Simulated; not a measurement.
# CH8AlBSi: single points with varied inputs

Aim: run CH8AlBSi under a spread of inputs, and see what each costs and gives.

Method: the settings change from run to run; program: unnamed code, Gaussian basis.

**1. The molecule**

The geometry comes from an earlier relaxation with PBE0-D4 in a triple-zeta def2 set; it is a stationary point, not always the lowest conformer.

SMILES `CB[SiH2][AlH2]`, 12 atoms, charge 0, spin multiplicity 1.

Atoms are counted from 1 here; the program's logs count them from 0.

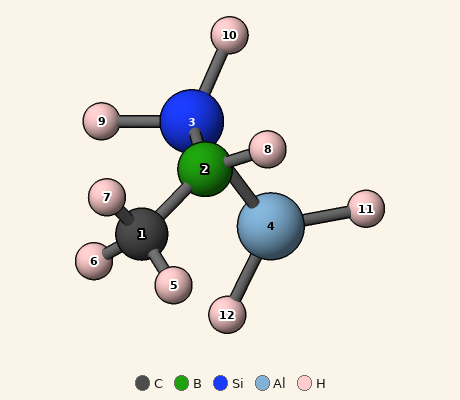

The structure; carbon dark grey, boron green, silicon blue, aluminium light blue, hydrogen pink; atoms are numbered from 1 in the order of the file.

**2. wB97M-V/aug-cc-pVDZ**

Set apart from the defaults: relativity set to none.

in.yaml

```yaml
crystal:
  periodic: [false, false, false]
  atoms:
    - {symbol: C, position_ang: [-1.089758, 1.681272, 0.152336]}
    - {symbol: B, position_ang: [-0.058585, 0.751973, 0.853778]}
    - {symbol: Si, position_ang: [1.343284, -0.270416, -0.124540]}
    - {symbol: Al, position_ang: [0.176825, -2.383645, -0.613859]}
    - {symbol: H, position_ang: [-2.101576, 1.587799, 0.558727]}
    - {symbol: H, position_ang: [-1.122007, 1.630421, -0.937117]}
    - {symbol: H, position_ang: [-0.772780, 2.703919, 0.415976]}
    - {symbol: H, position_ang: [-0.144751, 0.594310, 2.041786]}
    - {symbol: H, position_ang: [1.725520, 0.341370, -1.432883]}
    - {symbol: H, position_ang: [2.576494, -0.559678, 0.661801]}
    - {symbol: H, position_ang: [0.400870, -3.679298, 0.278356]}
    - {symbol: H, position_ang: [-0.856537, -2.453028, -1.820358]}
basis:
  gaussian: {orbitals: aug-cc-pVDZ}
hamiltonian: {xc: {name: wB97M-V}, pseudopotentials: {relativity: none}}
output: {forces: true}
```

On the command line:

```bash
> dft run in.yaml --threads 2 --pin off --events-out ev --progress --plain --max-ram 4352MiB
```

What it wrote, cut to the lines that bear on the results:

```text
Functional definition: wB97M-V
  name "wB97M-V"
  cite "Mardirossian & Head-Gordon, J. Chem. Phys. 144, 214110 (2016) doi:10.1063/1.4952647"
  cite "Becke, J. Chem. Phys. 107, 8554 (1997) doi:10.1063/1.475007"
  cite "Vydrov & Van Voorhis, J. Chem. Phys. 133, 244103 (2010) doi:10.1063/1.3521275"
  # Of w^i u^j: cxij and so on, Table III.
[...]
  gx(w, u) = 1 - cx + cx01*u + cx10*w
  gss(w, u) = css00 + css04*u^4 + css10*w + css20*w^2 + css43*w^4*u^3
  gos(w, u) = cos00 + cos10*w + (cos20 + cos21*u)*w^2 + (cos60 + cos61*u)*w^6
[...]
      + integral(e_c_pw_mod_opposite_spin*gos(b97_w_opposite, b97_u_opposite)) + vv10(b, c)
1687 factors; integrals over basis functions are off by at most 8.8e-4 eV
780 factors; integrals over basis functions are off by at most 6.7e-6 eV
[...]
mean field -16314.47070696 eV, -599.5457401352 hartree, gradient 6.2e-5 eV, S^2 0.000000; 0 other end points of the search recorded, 0 dependent functions left out
[...]
reference -16314.47085023 eV, -599.5457454005 hartree; 23, 23 occupied and 149, 149 virtual orbitals, 1687 factors
Total energy: -16314.47085023 eV, -599.5457454005 hartree
Atom 0 at    -1.089758     1.681272     0.152336 Å, force     0.019282    -0.074835     0.016137 eV/Å
Atom 1 at    -0.058585     0.751973     0.853778 Å, force     0.049425     0.002357     0.025981 eV/Å
Atom 2 at     1.343284    -0.270416    -0.124540 Å, force    -0.026247    -0.107169    -0.041570 eV/Å
Atom 3 at     0.176825    -2.383645    -0.613859 Å, force    -0.003412    -0.007881     0.005510 eV/Å
Atom 4 at    -2.101576     1.587799     0.558727 Å, force    -0.158569    -0.005860     0.067604 eV/Å
Atom 5 at    -1.122007     1.630421    -0.937117 Å, force     0.000992    -0.008617    -0.189071 eV/Å
Atom 6 at    -0.772780     2.703919     0.415976 Å, force     0.055078     0.148826     0.044881 eV/Å
Atom 7 at    -0.144751     0.594310     2.041786 Å, force    -0.017927    -0.006604     0.091683 eV/Å
Atom 8 at     1.725520     0.341370    -1.432883 Å, force     0.014030     0.043479    -0.063258 eV/Å
Atom 9 at     2.576494    -0.559678     0.661801 Å, force     0.052075    -0.005219     0.043884 eV/Å
Atom 10 at     0.400870    -3.679298     0.278356 Å, force     0.000920     0.018181    -0.014150 eV/Å
Atom 11 at    -0.856537    -2.453028    -1.820358 Å, force     0.014353     0.003342     0.012370 eV/Å
Dipole moment:    -0.082863     0.129576    -0.015952 e Å
```

Run time: 24 s. Hardware: 2 threads of Arm Neoverse V1, shared host; peak memory 0.76 GiB.

Largest force 0.189 eV/Å, dipole 0.74 D.

**3. SVWN5/def2-TZVPD**

This run has multiplicity 3.

Edit in.yaml of step 2 so:

```diff
@@ -16,4 +16,4 @@
 basis:
-  gaussian: {orbitals: aug-cc-pVDZ}
-hamiltonian: {xc: {name: wB97M-V}, pseudopotentials: {relativity: none}}
-output: {forces: true}
+  gaussian: {orbitals: def2-TZVPD}
+magnetization: {spin_polarized: true, initial_magnetization: 2}
+hamiltonian: {xc: {name: SVWN5}}
```

Launched as before.

What it wrote:

```text
Functional definition: SVWN5
  name "SVWN5"
  cite "Dirac, Proc. Camb. Phil. Soc. 26, 376 (1930) doi:10.1017/S0305004100016108"
  cite "Slater, Phys. Rev. 81, 385 (1951) doi:10.1103/PhysRev.81.385"
  cite "Vosko, Wilk & Nusair, Can. J. Phys. 58, 1200 (1980) doi:10.1139/p80-159"
  exchange = slater_x
  correlation = vwn5_c
1286 factors; their error is unknown
mean field evaluation 1: about -16219.6501 eV, gradient 5.3e1 eV
mean field evaluation 2: about -16072.2170 eV, gradient 1.2e2 eV
mean field evaluation 4: about -16220.8841 eV, gradient 3.7e1 eV
mean field evaluation 8: about -16236.0181 eV, gradient 8.1e-1 eV
mean field evaluation 16: about -16235.9992 eV, gradient 4.2e-3 eV
mean field evaluation 32: about -16234.7930 eV, gradient 2.3e0 eV
mean field -16235.99918433 eV, -596.6619648686 hartree, gradient 2.7e-5 eV, S^2 2.002665; 4 other end points of the search recorded, 0 dependent functions left out
reference -16235.99924465 eV, -596.6619670852 hartree; 24, 22 occupied and 208, 210 virtual orbitals, 1286 factors
Total energy: -16235.99924465 eV, -596.6619670852 hartree
```

Run time: 7.5 s. Hardware: 2 threads of Arm Neoverse V1, shared host; peak memory 0.47 GiB.

⟨S²⟩ 2.003.

**4. LC-wPBE/x2c-TZVPPall**

Options: relativity set to scalar.

Edit in.yaml of step 3 so:

```diff
@@ -16,4 +16,4 @@
 basis:
-  gaussian: {orbitals: def2-TZVPD}
-magnetization: {spin_polarized: true, initial_magnetization: 2}
-hamiltonian: {xc: {name: SVWN5}}
+  gaussian: {orbitals: x2c-TZVPPall}
+hamiltonian: {xc: {name: LC-wPBE}, pseudopotentials: {relativity: scalar}}
+output: {forces: true}
```

The command is unchanged.

What it wrote, cut to the lines that bear on the results:

```text
Functional definition: LC-wPBE
  name "LC-wPBE"
  cite "Vydrov & Scuseria, J. Chem. Phys. 125, 234109 (2006) doi:10.1063/1.2409292"
  cite "Heyd & Scuseria, J. Chem. Phys. 120, 7274 (2004) doi:10.1063/1.1668634"
  cite "Ernzerhof & Perdew, J. Chem. Phys. 109, 3313 (1998) doi:10.1063/1.476928"
  cite "Perdew, Burke & Ernzerhof, Phys. Rev. Lett. 77, 3865 (1996) doi:10.1103/PhysRevLett.77.3865"
  parent pbe
[...]
1391 factors; their error is unknown
512 factors; integrals over basis functions are off by at most 3.5e-5 eV
[...]
mean field -16341.45273523 eV, -600.5373113853 hartree, gradient 2.9e-5 eV, S^2 0.000000; 0 other end points of the search recorded, 0 dependent functions left out
[...]
reference -16341.45273524 eV, -600.5373113856 hartree; 23, 23 occupied and 235, 235 virtual orbitals, 1391 factors
Total energy: -16341.45273524 eV, -600.5373113856 hartree
Relativity: scalar
[...]
Atom 2 at     1.343284    -0.270416    -0.124540 Å, force    -0.016087    -0.154308    -0.081432 eV/Å
Atom 3 at     0.176825    -2.383645    -0.613859 Å, force     0.021544     0.020470     0.007174 eV/Å
Atom 4 at    -2.101576     1.587799     0.558727 Å, force     0.100301    -0.002015    -0.034938 eV/Å
Atom 5 at    -1.122007     1.630421    -0.937117 Å, force     0.010555    -0.010604     0.084137 eV/Å
Atom 6 at    -0.772780     2.703919     0.415976 Å, force    -0.018266    -0.124472    -0.022290 eV/Å
Atom 7 at    -0.144751     0.594310     2.041786 Å, force    -0.018689     0.021352    -0.056177 eV/Å
Atom 8 at     1.725520     0.341370    -1.432883 Å, force    -0.017354    -0.017627     0.113407 eV/Å
Atom 9 at     2.576494    -0.559678     0.661801 Å, force    -0.087302     0.053095    -0.049940 eV/Å
Atom 10 at     0.400870    -3.679298     0.278356 Å, force    -0.018859     0.079472    -0.069525 eV/Å
Atom 11 at    -0.856537    -2.453028    -1.820358 Å, force     0.069535    -0.007970     0.081542 eV/Å
Dipole moment:    -0.087634     0.148266    -0.007538 e Å
```

It took 7 s on 2 threads of Arm Neoverse V1, shared host; peak memory 0.49 GiB.

Largest force 0.175 eV/Å, dipole 0.83 D.

**5. RPBE/aug-cc-pVTZ**

Options: multiplicity 3, restricted open-shell orbitals, a point charge of -1.00 e beside it, D3(BJ) dispersion.

Edit in.yaml of step 4 so:

```diff
@@ -16,4 +16,5 @@
 basis:
-  gaussian: {orbitals: x2c-TZVPPall}
-hamiltonian: {xc: {name: LC-wPBE}, pseudopotentials: {relativity: scalar}}
+  gaussian: {orbitals: aug-cc-pVTZ, point_charges: [{charge: -1.00, position_ang: [5.690, -0.369, -0.984]}]}
+magnetization: {spin_polarized: false, initial_magnetization: 2}
+hamiltonian: {xc: {name: RPBE}, dispersion: d3bj}
 output: {forces: true}
```

The command is unchanged.

What it wrote, cut to the lines that bear on the results:

```text
Functional definition: RPBE
  name "RPBE"
  cite "Hammer, Hansen & Nørskov, Phys. Rev. B 59, 7413 (1999) doi:10.1103/PhysRevB.59.7413"
  cite "Perdew, Burke & Ernzerhof, Phys. Rev. Lett. 77, 3865 (1996) doi:10.1103/PhysRevLett.77.3865"
[...]
1630 factors; their error is unknown
[...]
mean field -16315.01144398 eV, -599.5656118544 hartree, gradient 3.0e-5 eV, S^2 2.000000; 5 other end points of the search recorded, 0 dependent functions left out
[...]
reference -16315.01155054 eV, -599.5656157702 hartree; 24, 22 occupied and 352, 354 virtual orbitals, 1630 factors
Total energy: -16316.40304667 eV, -599.6167523099 hartree
Atom 0 at    -1.089758     1.681272     0.152336 Å, force     0.386952     0.451086    -0.285230 eV/Å
Atom 1 at    -0.058585     0.751973     0.853778 Å, force    -1.284443    -0.800434     0.436310 eV/Å
Atom 2 at     1.343284    -0.270416    -0.124540 Å, force     1.211258     0.399862    -0.181225 eV/Å
Atom 3 at     0.176825    -2.383645    -0.613859 Å, force    -0.356908    -0.219331     0.004493 eV/Å
Atom 4 at    -2.101576     1.587799     0.558727 Å, force    -0.235248    -0.213205     0.074310 eV/Å
Atom 5 at    -1.122007     1.630421    -0.937117 Å, force    -0.095452    -0.014378    -0.246438 eV/Å
Atom 6 at    -0.772780     2.703919     0.415976 Å, force    -0.024316     0.278427    -0.061654 eV/Å
Atom 7 at    -0.144751     0.594310     2.041786 Å, force     0.476366    -0.143883     0.153200 eV/Å
Atom 8 at     1.725520     0.341370    -1.432883 Å, force     0.007638     0.054121    -0.161541 eV/Å
Atom 9 at     2.576494    -0.559678     0.661801 Å, force     0.104818    -0.125821     0.033437 eV/Å
Atom 10 at     0.400870    -3.679298     0.278356 Å, force     0.113162     0.032491     0.372115 eV/Å
Atom 11 at    -0.856537    -2.453028    -1.820358 Å, force    -0.153327     0.299928    -0.169121 eV/Å
Dipole moment:     0.579568     0.230704    -0.137452 e Å
```

Run time: 36 s. Hardware: 2 threads of Arm Neoverse V1, shared host; peak memory 1.1 GiB.

Largest force 1.575 eV/Å, dipole 3.07 D.

**6. BCCD(T)/cc-pVDZ**

Options: charge -1, multiplicity 2, a grid of angular degree 11, high accuracy.

Edit in.yaml of step 5 so:

```diff
@@ -16,5 +16,7 @@
 basis:
-  gaussian: {orbitals: aug-cc-pVTZ, point_charges: [{charge: -1.00, position_ang: [5.690, -0.369, -0.984]}]}
-magnetization: {spin_polarized: false, initial_magnetization: 2}
-hamiltonian: {xc: {name: RPBE}, dispersion: d3bj}
-output: {forces: true}
+  gaussian: {orbitals: cc-pVDZ, final_grid: {core_spheres: 5, valence_spheres: 4, degree: 11}}
+total_charge: -1
+magnetization: {spin_polarized: true, initial_magnetization: 1}
+hamiltonian: {xc: {name: HF}}
+correlation: {method: bccd_t}
+accuracy: high
```

Same command.

What it wrote, cut to the lines that bear on the results:

```text
Functional definition: HF
  name "HF"
  cite "Fock, Z. Phys. 61, 126 (1930) doi:10.1007/BF01340294"
  parent pbe
[...]
2500 factors; integrals over basis functions are off by at most 3.6e-9 eV
[...]
mean field -16273.02529048 eV, -598.0226491725 hartree, gradient 2.2e-8 eV, S^2 0.776006; 3 other end points of the search recorded, 0 dependent functions left out
determinant -16273.02529048 eV, -598.0226491725 hartree, with singles and doubles -16286.27432117 eV, -598.5095420697 hartree
determinant -16269.76806271 eV, -597.9029482597 hartree, with singles and doubles -16283.04733744 eV, -598.3909526049 hartree
12 core orbitals not correlated: weight in the atoms' cores, before any rotation towards them, 1.000 or more for the frozen orbitals, at most 0.000 for the correlated occupied ones
reference -16273.02529048 eV, -598.0226491725 hartree; 12, 11 occupied and 80, 81 virtual orbitals, 2500 factors
second order -11.28311997 eV of doubles, -0.00000000 eV of singles
cycle   1  -13.23435134 eV  change    1.5e-2 eV  update   1.4e-2
[...]
cycle  24  -13.23291887 eV  change   9.3e-10 eV  update   2.7e-9
perturbative correction -0.43358900 eV, -0.0159341018 hartree
Total energy: -16286.69179835 eV, -598.5248840732 hartree
```

Run time: 1.7 min. Hardware: 2 threads of Arm Neoverse V1, shared host; peak memory 2.1 GiB.

⟨S²⟩ 0.776.

(Continued in part 2 of 2.)
